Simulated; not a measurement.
# Ho: valence-band photoemission, part 4 of 4

What would valence photoemission of Ho look like, and what sets its shape?

DFT, PBEsol, plane-wave PAW, default files, scalar-relativistic (the session's first sound run).

So far. Step 4 (Antiparallel moments): Of the bands kept, 5 cross the Fermi level on this path, both spins counted. Step 6 (With LDA): Of the bands kept, 6 cross the Fermi level on this path, both spins counted.

In doubt: a part-filled 4f shell, where there is one, can sit in one of many states, so energies may not be the lowest and differences between runs may mislead; derivatives with an open 4f shell can jump between states, which bears on forces and vibrations.

## 7. With RPBE

This step: DFT, RPBE, plane-wave PAW, default files, scalar-relativistic.

The run is repeated with RPBE on the same cell, to see how much the levels hang on the functional.

Input file input.yaml:

```yaml
crystal:
  lattice:
    - [3.5524684568, 0.0, 0.0]
    - [-1.7762342284, 3.0765279297, 0.0]
    - [0.0, 0.0, 11.36326606]
  atoms:
    - { symbol: Ho, position: [0.6666666667, 0.3333333333, 0.75], spin: 4.0 }
    - { symbol: Ho, position: [0.0, 0.0, 0.5], spin: 4.0 }
    - { symbol: Ho, position: [0.3333333333, 0.6666666667, 0.25], spin: 4.0 }
    - { symbol: Ho, position: [0.0, 0.0, 0.0], spin: 4.0 }
magnetization:
  spin_polarized: true
kpoints:
  mp_grid: { grid: [12, 12, 4] }
  band_path:
    path:
      - [[0.0, 0.0, 0.0], [0.5, 0.0, 0.0], [0.333333, 0.333333, 0.0], [0.0, 0.0, 0.0], [0.0, 0.0, 0.5], [0.5, 0.0, 0.5], [0.333333, 0.333333, 0.5], [0.0, 0.0, 0.5]]
      - [[0.5, 0.0, 0.5], [0.5, 0.0, 0.0]]
      - [[0.333333, 0.333333, 0.5], [0.333333, 0.333333, 0.0]]
    npoints: 10
scf:
  occupations: { method: fermi_dirac, width: 0.05 }
  n_extra_bands: 12
hamiltonian:
  xc: rpbe
  pseudopotentials: { kind: paw }
output:
  forces: true
  stress: true
  dos:
    projected: true
    de: 0.05
    e_range: [-28, 12]
    nscf_kmesh: { grid: [18, 18, 6] }
  fatbands: true
```

Command:

```console
$ dft run input.yaml --threads 4 --pin off --max-ram 8192MiB --backend cpu --events-out ev --progress --plain --runs-dir out
```

Numbers of over 12 decimals in the logs are rounded to 6 here.

What it wrote:

```text
[...]
Crystal: 4 atoms, lattice volume = 124.192 Å³
Basis set: ecut = 420 eV, 2407 PW (Γ), exchange–correlation on 48×48×160 points (8 copies of the dense FFT grid, shifted against one another)
Bands: 54, of which v1, the nominal top of the filled ones, is band 42 counted from 1 (41 counted from 0)
Symmetry: 24 space group operations
[...]
k-points: 57 of 576
[...]
Starting moments: Σ|m| = 16 μB on 4 of 4 sites
[...]
SCF iter  26: F=-45322.826560 eV  HF=-45322.826560 eV  |F-HF|=2.93e-8  |Δ(HF+E_count)|=   3.20e-9  Δρ=4.66e-6 (↑2.35e-7 ↓4.66e-6)  dr2=2.63e-8  dr2_m=6.29e-9  M=14.807 μB ∫|m|=14.815 μB  ethr=1.00e-12  ⟨swp⟩=2.2  Hψ=21113  notcnv=0
SCF 1 converged in 26 iterations: F = -45322.826560 eV  dr2 = 2.63e-8
[...]
Symmetry: 8 space group operations
k-points: 129 of 576
[...]
SCF iter   9: F=-45322.853447 eV  HF=-45322.853447 eV  |F-HF|=1.30e-9  |Δ(HF+E_count)|=  7.28e-12  Δρ=1.02e-6 (↑8.28e-8 ↓1.02e-6)  dr2=1.16e-9  dr2_m=3.04e-10  M=14.943 μB ∫|m|=14.953 μB  ethr=1.40e-12  ⟨swp⟩=2.0  Hψ=40406  notcnv=0
SCF 2 converged in 9 iterations: F = -45322.853447 eV  dr2 = 1.16e-9
[...]
SCF iter   3: F=-45322.853447 eV  HF=-45322.853447 eV  |F-HF|=2.91e-11  |Δ(HF+E_count)|=   2.22e-9  Δρ=1.67e-7 (↑7.47e-8 ↓1.67e-7)  dr2=4.11e-11  dr2_m=1.18e-11  M=14.943 μB ∫|m|=14.953 μB  ethr=1.39e-12  ⟨swp⟩=1.3  Hψ=35524  notcnv=0
SCF 3 converged in 3 iterations: F = -45322.853447 eV  dr2 = 4.11e-11
Symmetry: 4 space group operations
k-points: 164 of 576
[...]
SCF iter  10: F=-45323.070593 eV  HF=-45323.070593 eV  |F-HF|=1.98e-8  |Δ(HF+E_count)|=  3.64e-11  Δρ=3.68e-6 (↑5.43e-7 ↓3.68e-6)  dr2=1.63e-8  dr2_m=3.30e-9  M=14.554 μB ∫|m|=14.558 μB  ethr=1.92e-11  ⟨swp⟩=2.0  Hψ=60669  notcnv=0
SCF 4 converged in 10 iterations: F = -45323.070593 eV  dr2 = 1.63e-8
[...]
SCF iter   3: F=-45323.070593 eV  HF=-45323.070593 eV  |F-HF|=1.57e-8  |Δ(HF+E_count)|=   4.01e-8  Δρ=2.63e-6 (↑4.69e-7 ↓2.63e-6)  dr2=1.69e-8  dr2_m=2.10e-9  M=14.554 μB ∫|m|=14.558 μB  ethr=1.94e-11  ⟨swp⟩=2.7  Hψ=59183  notcnv=0
SCF 5 converged in 3 iterations: F = -45323.070593 eV  dr2 = 1.69e-8
k-points: 129 of 576 (time reversal used)
[...]
SCF iter   4: F=—  HF=-45322.856752 eV  |F-HF|=—  |Δ(HF+E_count)|=   2.15e-5  Δρ=1.52e-4 (↑1.79e-5 ↓1.52e-4)  dr2=2.82e-5  dr2_m=5.84e-6  M=14.964 μB ∫|m|=14.974 μB  ethr=1.19e-6  ⟨swp⟩=1.0  Hψ=28899  notcnv=0
[...]
SCF converged after 3 iterations
[...]
Magnetization: 14.5537 μB (49.2768 up, 34.7232 down)
Absolute magnetization: 14.5458 μB (∫|ρ↑−ρ↓|, with the PAW one-centre terms)
[...]
Per-site moments (μB) at R_I (Å): [(3.578391, 1.445335), (3.579557, 1.445335), (3.578391, 1.445335), (3.579557, 1.445335)]
Free energy (F): -45323.070593 eV
[...]
Internal energy: -45322.922501 eV  (E = F + TS)
E sigma→0 (E₀):  -45322.996547 eV
Entropy (-TS):   -0.148092 eV (-37.023 meV/atom)
Fermi energy:    12.796211 eV
[...]
--- Forces (eV/Å), atoms counted from 1 ---
  atom   1  Ho     0.00025833     0.00014915     0.00000000
  atom   2  Ho    -0.00000000     0.00000000     0.00000000
  atom   3  Ho    -0.00025833    -0.00014915     0.00000000
  atom   4  Ho     0.00000000     0.00000000     0.00000000
  max |Σ_I F_I| component: 1.26e-29 eV/Å
--- Stress (GPa, compression-positive) ---
        4.633863      -0.000125       0.004868
       -0.000125       4.634007      -0.008431
        0.004858      -0.008414       5.574372
  P = ⅓ Tr σ = 4.9474 GPa (49.474 kbar)
--- Band table (eV; the first three rows and the last of 328) ---
  k-point 0 ↑: bands = [... 38 lower, 10.6405, 10.6546, 10.7089, 10.7219, 10.7290, 10.7308, 10.7312, 10.7426, ... 8 higher]
  k-point 1 ↑: bands = [... 38 lower, 10.6365, 10.6665, 10.6818, 10.7185, 10.7226, 10.7245, 10.7323, 10.7387, ... 8 higher]
  k-point 2 ↑: bands = [... 38 lower, 10.6385, 10.6385, 10.6895, 10.6895, 10.7223, 10.7223, 10.7363, 10.7363, ... 8 higher]
  k-point 163 ↓: bands = [... 38 lower, 13.6152, 13.6152, 13.7394, 13.7394, 13.7557, 13.7557, 13.7739, 13.7739, ... 8 higher]
```

Wall time 15 min (4 threads of Arm Neoverse V2, shared host); peak memory 5.8 GiB; 61 min of CPU time.

Numbers from this step:

```
free energy                                    : -45323.0706 eV
energy at zero smearing                        : -45322.9965 eV
smearing term TS                               : 0.1481 eV
Fermi energy                                   : 12.80 eV
magnetization                                  : 14.55 μB
absolute magnetization                         : 14.55 μB
site moments                                   : 3.578, 3.580, 3.578, 3.580 μB
symmetry operations                            : 4
pressure                                       : 4.947 GPa
share of occupied states in no projected shell : 0.0012 of the occupied states in the window
DOS at the Fermi level                         : 23.32 states/eV/cell
```

The electronic bands at the labelled points (eV, zero at the Fermi level; # counts the bands kept):

| point | up #33 | up #34 | up #35 | up #36 | down #18 | down #19 | down #20 | down #21 |
| --- | --- | --- | --- | --- | --- | --- | --- | --- |
| Γ | 1.09 | 1.22 | 1.25 | 2.08 | -0.09 | -0.05 | -0.03 | 0.99 |
| M | -0.40 | -0.24 | -0.08 | 0.70 | -0.01 | -0.01 | 0.02 | 0.04 |
| K | -0.37 | -0.27 | -0.19 | -0.19 | -0.04 | 0.01 | 0.04 | 0.04 |
| Γ | 1.09 | 1.22 | 1.25 | 2.08 | -0.09 | -0.05 | -0.03 | 0.99 |
| A | 0.91 | 0.91 | 2.05 | 2.05 | -0.10 | -0.04 | -0.04 | 0.99 |
| L | -0.47 | -0.47 | 0.52 | 0.52 | -0.06 | -0.01 | -0.01 | 0.04 |
| H | -0.34 | -0.34 | -0.22 | -0.22 | -0.02 | 0.00 | 0.04 | 0.06 |
| A | 0.91 | 0.91 | 2.05 | 2.05 | -0.10 | -0.04 | -0.04 | 0.99 |
| jump to L | -0.47 | -0.47 | 0.52 | 0.52 | -0.06 | -0.01 | -0.01 | 0.04 |
| M | -0.40 | -0.24 | -0.08 | 0.70 | -0.01 | -0.01 | 0.02 | 0.04 |
| jump to H | -0.34 | -0.34 | -0.22 | -0.22 | -0.02 | 0.00 | 0.04 | 0.06 |
| K | -0.37 | -0.27 | -0.19 | -0.19 | -0.04 | 0.01 | 0.04 | 0.04 |

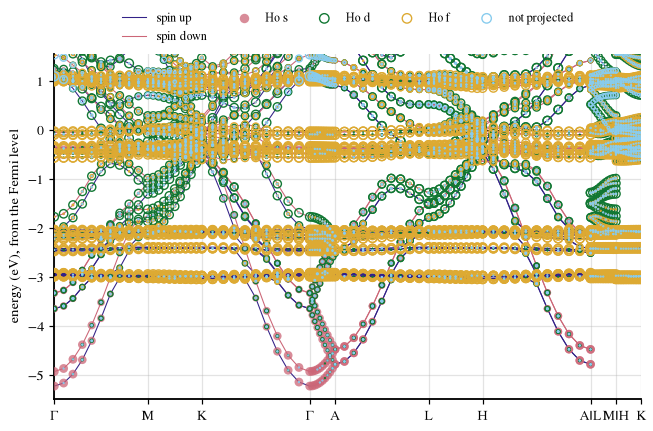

Electronic bands along the path; the two colours are the two spins; dots are coloured as in the legend, and their area grows with the weight.

Maxima picked by a test of local sharpness, so broad peaks and shoulders can be missing; peaks within 0.45 eV of a curve's cut are left out. Valence peaks, by row:

| photon energy (eV) | binding energy (eV) | height (% of the maximum within 13 eV) | main shell | its share (%) |
| --- | --- | --- | --- | --- |
| 21.2 | 2.95 | 32.71 | Ho 4f | 72.87 |
| 21.2 | 2.05 | 55.33 | Ho 5d | 52.18 |
| 21.2 | 0.35 | 100 | Ho 5d | 71.89 |
| 60 | 22.9 | 15.83 | Ho 5p | 99.23 |
| 60 | 22.05 | 15.89 | Ho 5p | 99.18 |
| 60 | 3 | 82.17 | Ho 4f | 99.41 |
| 60 | 2.1 | 94.53 | Ho 4f | 98.47 |
| 60 | 0.4 | 100 | Ho 4f | 96.43 |
| 100 | 3 | 84.47 | Ho 4f | 99.92 |
| 100 | 2.1 | 96.34 | Ho 4f | 99.83 |
| 100 | 0.4 | 100 | Ho 4f | 99.63 |
| 1487 | 22.9 | 13.42 | Ho 5p | 99.45 |
| 1487 | 22.05 | 13.47 | Ho 5p | 99.42 |
| 1487 | 3 | 83.44 | Ho 4f | 99.61 |
| 1487 | 2.1 | 95.54 | Ho 4f | 99.13 |
| 1487 | 0.4 | 100 | Ho 4f | 98.11 |
| 5950 | 22.9 | 168.8 | Ho 5p | 99.8 |
| 5950 | 22.05 | 169.4 | Ho 5p | 99.78 |
| 5950 | 3 | 79.13 | Ho 4f | 96.71 |
| 5950 | 2.1 | 92.42 | Ho 4f | 94.36 |
| 5950 | 0.4 | 100 | Ho 4f | 90.34 |

Spectra as before, but with a recipe of its own (widths, and in some runs the light), which changes peak heights and what is resolved: Gaussian 0.3 eV, Lorentzian 0.05 eV plus 0.05 times the binding energy, linear light, analyser at 54.7°, Fermi edge at 300 K; some photon energies differ too.

Side by side:

| quantity | this run | base run | difference |
| --- | --- | --- | --- |
| DOS at the Fermi level (states/eV/cell) | 23.320 | 12.621 | 10.7 |

## 8. Other settings

This step: DFT, PBEsol, plane-wave PAW, default files, scalar-relativistic; changed: hamiltonian.hubbard = {"sites": [{"species": "Ho", "l": "f", "u_eff": 4.0}], "double_counting": "fll"}.

Other settings are tried.

input.yaml, the sections that differ from step 7:

```yaml
kpoints:
  mp_grid: { grid: [12, 12, 4] }
hamiltonian:
  xc: pbesol
  pseudopotentials: { kind: paw }
  hubbard: { sites: [{ species: Ho, l: f, u_eff: 4.0 }], double_counting: fll }
output:
  forces: true
  stress: true
  dos:
    projected: true
    de: 0.05
    e_range: [-28, 12]
    nscf_kmesh: { grid: [18, 18, 6] }
# crystal, magnetization, scf: as in step 7
```

What it wrote:

```text
Warning: the band count 54 (scf.n_extra_bands) hosts the net moment |M| = 16.0000 μB (N_el = 84) but caps the reachable moment at 2·n_bands − N_el = 24.0000 μB, below the 60 bands that the automatic rule leaves for it — a moment growing past the seed, or the majority channel's smearing tail, pins there with fewer empty majority states than that count leaves; raise or omit scf.n_extra_bands unless the cap is intended
Ho: projections on atomic orbitals take those of the free atom [Kr 4d10] 4f11 5s2 5p6 5d0 6s2, of charge +0.00 (hamiltonian.pseudopotentials.projection_atoms); the dataset's partial waves leave at most 4.5e-4 of an orbital's norm unspanned inside its sphere
scf.n_extra_bands = 12 over 42 filled bands (N_el = 84.0): the run solves 54 bands
Engine: dft, aarch64-unknown-linux-gnu
Pseudopotentials: kind: paw
Pseudopotential: Ho, paw, valence charge 21, recommended cutoff 420 eV (normal), Ho.paw
Functional definition: PBEsol
  exchange = pbesol_x
  correlation = pbesol_c
Crystal: 4 atoms, lattice volume = 124.192 Å³
Basis set: ecut = 420 eV, 2407 PW (Γ), exchange–correlation on 48×48×160 points (8 copies of the dense FFT grid, shifted against one another)
Bands: 58, of which v1, the nominal top of the filled ones, is band 42 counted from 1 (41 counted from 0)
Symmetry: 24 space group operations
Space group: P63/mmc (ITA 194), of the structure as read, at distance tolerance 5.0e-5 Å
Magnetic group: BNS 194.263 (UNI 1493), of the structure as read, at distance tolerance 5.0e-5 Å
k-points: 57 of 576
Non-local potential: Ho, projectors of the file, l = 0: 3, l = 1: 2, l = 2: 2, l = 3: 3
PAW form: soft (Blöchl's): semilocal exchange-correlation on the pseudo side does not see the compensation charge
PAW frozen core: Ho, regenerated for the run's functional, and the local potential with it (the file was generated under x = pbe(κ = 0.804, μ = 0.219515), c = pbe(β = 0.066725))
PAW one-centre angular grid: Ho, 590 points (default); XC on 64 Gauss nodes
Initial density: superposition of atomic densities (chi_scale 0.1, normalization cell)
Initial wavefunctions: pseudopotential atomic-orbital guess
Functional: x = pbesol(κ = 0.804, μ = 0.123457), c = pbesol(β = 0.046)
SCF iter   1: F=—  HF=-44830.407244 eV  |F-HF|=—  |Δ(HF+E_count)|=         —  Δρ=7.36e-2 (↑5.57e-3 ↓7.36e-2)  dr2=7.40e0  dr2_m=1.48e0  M=15.115 μB ∫|m|=15.115 μB  β_m=0.30  ethr=3.10e-3  ⟨swp⟩=5.5  Hψ=21470  notcnv=0  defer=187
preconditioner: auto → Kerker (q_TF=auto, 2.556 Å⁻¹)  [metal: Δε(μ)=0.001 eV  Ē_g=9.350 eV  σ=0.050 eV  W_gap=0.01  n_scr=38 (ndim 8)  ℏωp=29.0 eV  f_vac=0.000  D(μ)=5.44/eV (n_scr^D=52)]
spin=Collinear: Kerker preconditioning applied to the charge; magnetization (m = ρ↑ − ρ↓) channel mixes plain (no charge-response kernel on spin).
SCF iter   2: F=—  HF=-44827.568054 eV  |F-HF|=—  |Δ(HF+E_count)|=    2.84e0  Δρ=5.77e-2 (↑1.22e-2 ↓5.77e-2)  dr2=3.09e0  dr2_m=1.15e0  M=15.898 μB ∫|m|=15.898 μB  β_m=0.39  ethr=3.10e-3  ⟨swp⟩=2.0  Hψ=12556  notcnv=0  defer=1
SCF iter   3: F=—  HF=-44827.419747 eV  |F-HF|=—  |Δ(HF+E_count)|=   1.48e-1  Δρ=6.30e-2 (↑1.19e-2 ↓6.30e-2)  dr2=3.60e0  dr2_m=1.47e0  M=16.694 μB ∫|m|=16.694 μB  β_m=0.33  ethr=3.10e-3  ⟨swp⟩=2.0  Hψ=9237  notcnv=0
SCF iter   4: F=—  HF=-44828.377341 eV  |F-HF|=—  |Δ(HF+E_count)|=   9.58e-1  Δρ=2.99e-2 (↑9.66e-3 ↓2.99e-2)  dr2=8.51e-1  dr2_m=3.73e-1  M=16.544 μB ∫|m|=16.544 μB  β_m=0.65  ethr=3.10e-3  ⟨swp⟩=2.1  Hψ=12777  notcnv=0  defer=1
SCF iter   5: F=—  HF=-44828.669647 eV  |F-HF|=—  |Δ(HF+E_count)|=   2.92e-1  Δρ=2.27e-2 (↑6.92e-3 ↓2.27e-2)  dr2=9.28e-1  dr2_m=8.26e-2  M=17.065 μB ∫|m|=17.065 μB  β_m=0.51  ethr=1.01e-3  ⟨swp⟩=2.1  Hψ=12444  notcnv=0
SCF iter   6: F=—  HF=-44828.372041 eV  |F-HF|=—  |Δ(HF+E_count)|=   2.98e-1  Δρ=6.73e-3 (↑2.88e-3 ↓6.73e-3)  dr2=1.21e-1  dr2_m=9.84e-3  M=17.175 μB ∫|m|=17.175 μB  β_m=0.75  ethr=1.01e-3  ⟨swp⟩=2.6  Hψ=13411  notcnv=0
SCF iter   7: F=—  HF=-44828.241558 eV  |F-HF|=—  |Δ(HF+E_count)|=   1.30e-1  Δρ=1.85e-2 (↑2.07e-3 ↓1.85e-2)  dr2=3.46e-1  dr2_m=9.25e-2  M=17.412 μB ∫|m|=17.412 μB  β_m=0.80  ethr=1.44e-4  ⟨swp⟩=3.6  Hψ=16634  notcnv=0  recentre
SCF iter   8: F=—  HF=-44828.412263 eV  |F-HF|=—  |Δ(HF+E_count)|=   1.71e-1  Δρ=2.58e-3 (↑7.81e-4 ↓2.58e-3)  dr2=7.81e-3  dr2_m=1.31e-3  M=17.195 μB ∫|m|=17.195 μB  β_m=0.90  ethr=1.44e-4  ⟨swp⟩=2.9  Hψ=14139  notcnv=0  defer=3
SCF iter   9: F=—  HF=-44828.460852 eV  |F-HF|=—  |Δ(HF+E_count)|=   4.86e-2  Δρ=3.92e-3 (↑6.44e-4 ↓3.92e-3)  dr2=1.41e-2  dr2_m=4.45e-3  M=17.022 μB ∫|m|=17.022 μB  β_m=0.90  ethr=9.30e-6  ⟨swp⟩=2.1  Hψ=12887  notcnv=0
SCF iter  10: F=—  HF=-44828.473819 eV  |F-HF|=—  |Δ(HF+E_count)|=   1.30e-2  Δρ=2.50e-3 (↑4.38e-4 ↓2.50e-3)  dr2=6.52e-3  dr2_m=1.75e-3  M=16.955 μB ∫|m|=16.955 μB  β_m=0.95  ethr=9.30e-6  ⟨swp⟩=2.0  Hψ=12218  notcnv=0
SCF iter  11: F=—  HF=-44828.492875 eV  |F-HF|=—  |Δ(HF+E_count)|=   1.91e-2  Δρ=1.42e-3 (↑1.99e-4 ↓1.42e-3)  dr2=2.15e-3  dr2_m=6.26e-4  M=16.780 μB ∫|m|=16.780 μB  β_m=0.98  ethr=7.76e-6  ⟨swp⟩=3.1  Hψ=15105  notcnv=1
SCF iter  12: F=—  HF=-44828.495443 eV  |F-HF|=—  |Δ(HF+E_count)|=   2.57e-3  Δρ=3.90e-4 (↑8.81e-5 ↓3.90e-4)  dr2=1.68e-4  dr2_m=5.84e-5  M=16.732 μB ∫|m|=16.732 μB  β_m=0.99  ethr=2.56e-6  ⟨swp⟩=2.0  Hψ=12484  notcnv=0
```

The job ended after 4.4 min (4 threads; peak memory 1.1 GiB).

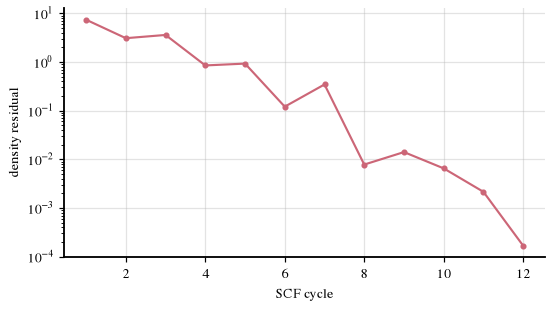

Residual by cycle in this run.

The run was cut off at its time limit.

After 12 cycles the residual stands at 1.7e-4.

## 9. Summary of results

```yaml
least_gap_on_the_mesh_and_the_path: under 0.05 eV or none
strongest_listed_peak_within_13_ev_of_the_zero_at_1486p7_ev: 0.1 eV binding, mostly Ho 4f
strongest_listed_peak_within_13_ev_of_the_zero_at_21p2_ev: 0.2 eV binding, mostly Ho 5d
ho_4f_centre_of_the_filled_part: -1.68 eV (10.7 states an atom)
pbesol_5_min_on_4_threads: no clear gap, highest Al Kα peak within 13 eV at 0.1 eV (Ho 4f)
spin_orbit_12_min_on_4_threads: no clear gap, highest Al Kα peak within 13 eV at 2.3 eV (Ho 4f)
antiparallel_start_ending_at_a_net_0p0_mu_b_9p5_min_on_4_threads: no clear gap, highest Al Kα peak within 13 eV at 2.1 eV (Ho 4f)
u_3p6_min_on_4_threads: no clear gap, highest Al Kα peak within 13 eV at 9.1 eV (Ho 4f)
lda_4p5_min_on_4_threads: no clear gap, highest Al Kα peak within 13 eV at 0.1 eV (Ho 4f)
rpbe_15_min_on_4_threads: no clear gap, highest Al Kα peak within 13 eV at 0.4 eV (Ho 4f)
```

What this shows: Ho is without a gap at the base level, and its valence spectrum changes with photon energy as the shells' cross sections do. At 21.2 eV the valence spectrum has its highest listed peaks within 10.8 eV at 0.2 eV (Ho 5d), 2.1 eV (Ho 5d) and 2.9 eV (Ho 4f). At 1486.7 eV the valence spectrum has its highest listed peaks within 13 eV at 0.1 eV (Ho 4f), 2.1 eV (Ho 4f) and 2.9 eV (Ho 4f). The shell named is the one with most of the intensity, cross sections included, not always the one with most states there. At 21.2 eV the area is led by Ho 5d (75 %), at 8047.8 eV by Ho 5p (84 %), a shell that the model's window at 21.2 eV leaves out. Kohn–Sham levels aren't quasiparticle energies, so peak positions are approximate. Each run has its own recipe for the spectra (widths, photon energies, in some runs the light), so peak heights and places can differ between runs for that reason too. The state is magnetic, reached from one typed start. The structure comes from a computed Materials Project entry, not from a measurement. Band theory can't give the multiplets or the screened and unscreened peaks that open f shells show in photoemission, so the f part is a rough guide.

[Logs are printed without paths, hosts, clocks, repeated set-up lines and the standing remarks that a program may print on its own settings, such as how far it seeks lower states.]

[Hosts, paths, dates, database ids (printed as entryN), source tags and the programs' standing remarks are cut or masked in the printed files.]

[Maps of the electrostatic potential energy from the program leave out the sawtooth potential of an applied field or a dipole correction, so their vacuum need not be flat; work functions include it.]

[Peak lists hold at most the 14 tallest peaks of each spectrum; further lines can be left out.]
